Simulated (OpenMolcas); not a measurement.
# Pt⁷⁺: multiconfigurational calculation

Pt⁷⁺. Computed at this level: state-averaged SS-RASPT2, IPEA shift 0, imaginary shift 0.1 hartree, closed shells 5s correlated, active space 9 electrons in the shells 5p 5d; RAS1 5p with at most 2 holes, basis ANO-RCC-VTZP, DKH2 scalar Hamiltonian, spin-orbit coupling by RASSI with atomic mean-field integrals (OpenMolcas).

## Input
```
&GATEWAY
Coord
1

Pt 0.0 0.0 0.0
Basis=ANO-RCC-VTZP
Group=XYZ
NoMove
AngMom=0.0 0.0 0.0
AMFI
&SEWARD
&RASSCF
FileOrb=start.orb
Symmetry=1
Spin=4
nActEl=3 0 0
Inactive=15 19
Ras2=5 0
CIRoot=10 10 1
SDav=10
CIMx=300
Iter=120 100
PrWF=0.3
OrbListing=Nothing
MaxOrb=0
Atom
>>> COPY $Project.JobIph JOBPRE
&RASSCF
FileOrb=start.orb
Symmetry=1
Spin=4
nActEl=9 2 0
Inactive=15 16
Ras1=0 3
Ras2=5 0
CIRoot=10 10 1
SDav=454
CIMx=300
Iter=120 100
PrWF=0.3
OrbListing=Nothing
MaxOrb=0
Thrs=2.0e-7 1.0e-1 5.0e-4
Atom
>>> COPY $Project.JobIph JOB001
&RASSCF
FileOrb=start.orb
Symmetry=1
Spin=2
nActEl=9 2 0
Inactive=15 16
Ras1=0 3
Ras2=5 0
CIRoot=40 40 1
SDav=787
CIMx=300
Iter=120 100
PrWF=0.3
OrbListing=Nothing
MaxOrb=0
Thrs=2.0e-7 1.0e-1 5.0e-4
Atom
>>> COPY $Project.JobIph JOB002
&RASSI
NrOfJobIphs=2 10 40
1 2 3 4 5 6 7 8 9 10
1 2 3 4 5 6 7 8 9 10 11 12 13 14 15 16 17 18 19 20 21 22 23 24 25 26 27
28 29 30 31 32 33 34 35 36 37 38 39 40
IphNames
JOB001
JOB002
EJob
SpinOrbit
DIPRint=1.0
SOCoupling=1000.0
Subsets=2
MEES
Property=10
'ANGMOM' 1 'ANGMOM' 2 'ANGMOM' 3 'MLTPL  1' 1 'MLTPL  1' 2 'MLTPL  1' 3
'AMFI' 1 'AMFI' 2 'AMFI' 3 'MLTPL  2' 6
SOProperty=3
'ANGMOM' 1 'ANGMOM' 2 'ANGMOM' 3
>>> COPY JOB001 $Project.JobIph
&CASPT2
Multistate=10 1 2 3 4 5 6 7 8 9 10
Frozen=14 16
IPEA=0.0
Imaginary=0.1
MaxIter=60
WThr=0.0 0.3 0.05
PrWF=0.5
NoMix
>>> COPY JOB002 $Project.JobIph
&CASPT2
Multistate=40 1 2 3 4 5 6 7 8 9 10 11 12 13 14 15 16 17 18 19 20 21 22
23 24 25 26 27 28 29 30 31 32 33 34 35 36 37 38 39 40
Frozen=14 16
IPEA=0.0
Imaginary=0.1
MaxIter=60
WThr=0.0 0.3 0.05
PrWF=0.5
NoMix
```

The file start.orb holds starting orbitals from an earlier step. A driver script formed the levels outside the program, from RASSI's spin-orbit matrix and the CASPT2 energies (for multi-state variants, the effective Hamiltonian), averaged over the components of each term or state. The log and the time are those of the CASPT2 step.

Hardware: 1 thread of Arm Neoverse V1, 24 GiB of memory available, shared host.

Command:
```bash
OMP_NUM_THREADS=1 MOLCAS_MEM=1689 MOLCAS_PROJECT=a pymolcas a.inp > a.log  # once for each step of the input, in one work folder
```

## Log (extracts)
```
--- CASPT2 ---
Orbital specifications:
      -----------------------

      Symmetry species                           1   2
                                                ag  au
      Frozen orbitals                           14  16
      Inactive orbitals                          1   0
      Active orbitals                            5   3
      Secondary orbitals                        22  23
      Deleted orbitals                           0   0
      Number of basis functions                 42  42
Type of calculation                        MS-CASPT2
      Fock operator                              state-specific
      IPEA shift                                 0.00
      Real shift                                 0.00
      Imaginary shift                            0.10
      The input orbitals will be transformed to quasi-canonical
Reference energy:      -18384.1918306177
      E2 (Non-variational):      -0.1943557634
      Shift correction:          -0.0000405531
      E2 (Variational):          -0.1943963165
      Total energy:          -18384.3862269342
      Residual norm:              0.0000004236
      Reference weight:           0.97444
      Contributions to the CASPT2 correlation energy
      Active & Virtual Only:         -0.1553768679
      One Inactive Excited:          -0.0355255258
      Two Inactive Excited:          -0.0034533698
Reference energy:      -18384.1918306177
      E2 (Non-variational):      -0.1940183548
      Shift correction:          -0.0000402280
      E2 (Variational):          -0.1940585828
      Total energy:          -18384.3858892005
      Residual norm:              0.0000003843
      Reference weight:           0.97455
      Contributions to the CASPT2 correlation energy
      Active & Virtual Only:         -0.1550682829
      One Inactive Excited:          -0.0355002477
      Two Inactive Excited:          -0.0034498242
::    CASPT2 Root  1     Total energy: -18384.38622693
::    CASPT2 Root  2     Total energy: -18384.38588920
::    CASPT2 Root  3     Total energy: -18384.38651066
::    CASPT2 Root  4     Total energy: -18384.38546799
::    CASPT2 Root  5     Total energy: -18384.38759276
::    CASPT2 Root  6     Total energy: -18384.38585560
::    CASPT2 Root  7     Total energy: -18384.38678597
::    CASPT2 Root  8     Total energy: -18384.32775336
::    CASPT2 Root  9     Total energy: -18384.32775336
::    CASPT2 Root 10     Total energy: -18384.32775336
::    MS-CASPT2 Root  1     Total energy: -18384.38772475
::    MS-CASPT2 Root  2     Total energy: -18384.38720338
::    MS-CASPT2 Root  3     Total energy: -18384.38681956
::    MS-CASPT2 Root  4     Total energy: -18384.38614544
::    MS-CASPT2 Root  5     Total energy: -18384.38606403
::    MS-CASPT2 Root  6     Total energy: -18384.38557403
::    MS-CASPT2 Root  7     Total energy: -18384.38483249
::    MS-CASPT2 Root  8     Total energy: -18384.32775092
::    MS-CASPT2 Root  9     Total energy: -18384.32773934
::    MS-CASPT2 Root 10     Total energy: -18384.32773526
--- CASPT2 ---
Orbital specifications:
      -----------------------

      Symmetry species                           1   2
                                                ag  au
      Frozen orbitals                           14  16
      Inactive orbitals                          1   0
      Active orbitals                            5   3
      Secondary orbitals                        22  23
      Deleted orbitals                           0   0
      Number of basis functions                 42  42
Type of calculation                        MS-CASPT2
      Fock operator                              state-specific
      IPEA shift                                 0.00
      Real shift                                 0.00
      Imaginary shift                            0.10
      The input orbitals will be transformed to quasi-canonical
Reference energy:      -18384.1141313479
      E2 (Non-variational):      -0.2064246879
      Shift correction:          -0.0000571828
      E2 (Variational):          -0.2064818707
      Total energy:          -18384.3206132186
      Residual norm:              0.0000007774
      Reference weight:           0.97099
      Contributions to the CASPT2 correlation energy
      Active & Virtual Only:         -0.1663392043
      One Inactive Excited:          -0.0365972360
      Two Inactive Excited:          -0.0034882476
Reference energy:      -18384.1141313479
      E2 (Non-variational):      -0.2064207994
      Shift correction:          -0.0000584186
      E2 (Variational):          -0.2064792180
      Total energy:          -18384.3206105659
      Residual norm:              0.0000008270
      Reference weight:           0.97094
      Contributions to the CASPT2 correlation energy
      Active & Virtual Only:         -0.1663421789
      One Inactive Excited:          -0.0365905929
      Two Inactive Excited:          -0.0034880275
::    CASPT2 Root  1     Total energy: -18384.32061322
::    CASPT2 Root  2     Total energy: -18384.32061057
::    CASPT2 Root  3     Total energy: -18384.32061127
::    CASPT2 Root  4     Total energy: -18384.32062430
::    CASPT2 Root  5     Total energy: -18384.32061024
::    CASPT2 Root  6     Total energy: -18384.32061403
::    CASPT2 Root  7     Total energy: -18384.32062255
::    CASPT2 Root  8     Total energy: -18384.32062145
::    CASPT2 Root  9     Total energy: -18384.32061570
::    CASPT2 Root 10     Total energy: -18384.30581969
::    CASPT2 Root 11     Total energy: -18384.30581969
::    CASPT2 Root 12     Total energy: -18384.30581969
::    CASPT2 Root 13     Total energy: -18384.29240647
::    CASPT2 Root 14     Total energy: -18384.29239327
::    CASPT2 Root 15     Total energy: -18384.29239347
::    CASPT2 Root 16     Total energy: -18384.29239404
::    CASPT2 Root 17     Total energy: -18384.29239354
::    CASPT2 Root 18     Total energy: -18384.29798730
::    CASPT2 Root 19     Total energy: -18384.29750673
::    CASPT2 Root 20     Total energy: -18384.29814422
::    CASPT2 Root 21     Total energy: -18384.29749783
::    CASPT2 Root 22     Total energy: -18384.29761735
::    CASPT2 Root 23     Total energy: -18384.29818608
::    CASPT2 Root 24     Total energy: -18384.29826938
::    CASPT2 Root 25     Total energy: -18384.29753722
::    CASPT2 Root 26     Total energy: -18384.29803518
::    CASPT2 Root 27     Total energy: -18384.29763062
::    CASPT2 Root 28     Total energy: -18384.29800453
::    CASPT2 Root 29     Total energy: -18384.24037906
::    CASPT2 Root 30     Total energy: -18384.24039684
```

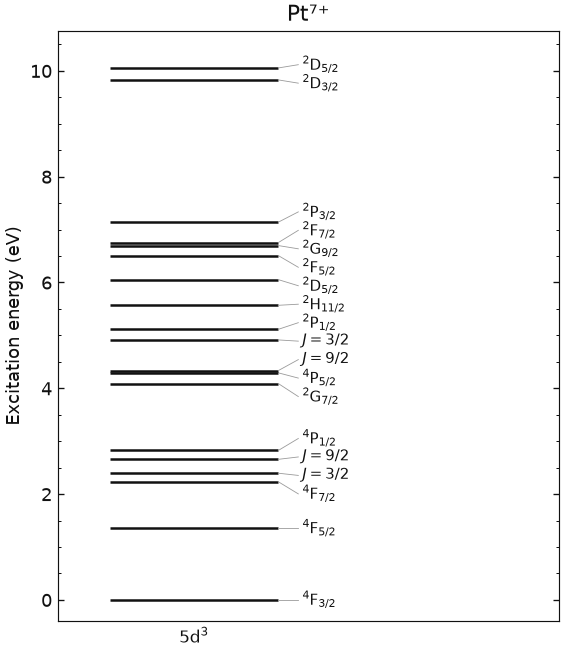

Level diagram of Pt⁷⁺. The lowest level is 5d³ ⁴F₃/₂. The first excited level, 5d³ ⁴F₅/₂, lies at 1.35 eV. All levels drawn have even parity, so no electric dipole line joins them. The leading LS term holds 71 % of a level on average, 74 % of the ground level. The ground level has g = 0.536. Spin-orbit coupling puts the ground level 2.73 eV below the lowest spin-free term.

```csv
Configuration,Level,E (eV)
5d³,⁴F₃/₂,0
5d³,⁴F₅/₂,1.354
5d³,⁴F₇/₂,2.234
5d³,"J = 3/2 (even, mixed)",2.395
5d³,"J = 9/2 (even, mixed)",2.657
5d³,⁴P₁/₂,2.824
5d³,²G₇/₂,4.090
5d³,⁴P₅/₂,4.292
5d³,"J = 9/2 (even, mixed)",4.334
5d³,"J = 3/2 (even, mixed)",4.914
5d³,²P₁/₂,5.114
5d³,²H₁₁/₂,5.569
5d³,²D₅/₂,6.054
5d³,²F₅/₂,6.509
5d³,²G₉/₂,6.698
5d³,²F₇/₂,6.753
5d³,²P₃/₂,7.139
5d³,²D₃/₂,9.829
```

## Results in brief

- outcome: converged; degenerate states are split by up to 466 cm⁻¹
- lowest level: 5d³ ⁴F₃/₂
- first excited level: 5d³ ⁴F₅/₂, 10,917 cm⁻¹
- energy of the lowest spin-free term: −18384.38633 hartree
- energy of the lowest spin-orbit level: −18384.48658 hartree
- CASPT2 correlation energy: −0.1945 hartree
- largest spread among components of a term: 466.3 cm⁻¹
- lowest reference weight: 0.966
- wall time: 44 s

## Remarks

The components of ⁴F, which symmetry makes degenerate, are split by 466 cm⁻¹ in CASPT2, and those of 1 more by over 50 cm⁻¹. This is an artefact; the levels of such states rest on averages and are uncertain by about as much. The run is of multi-state type; this report uses its single-state energies. Caveats: extra active shells serve correlation only, their own levels not computed; only configurations of the active space are included.
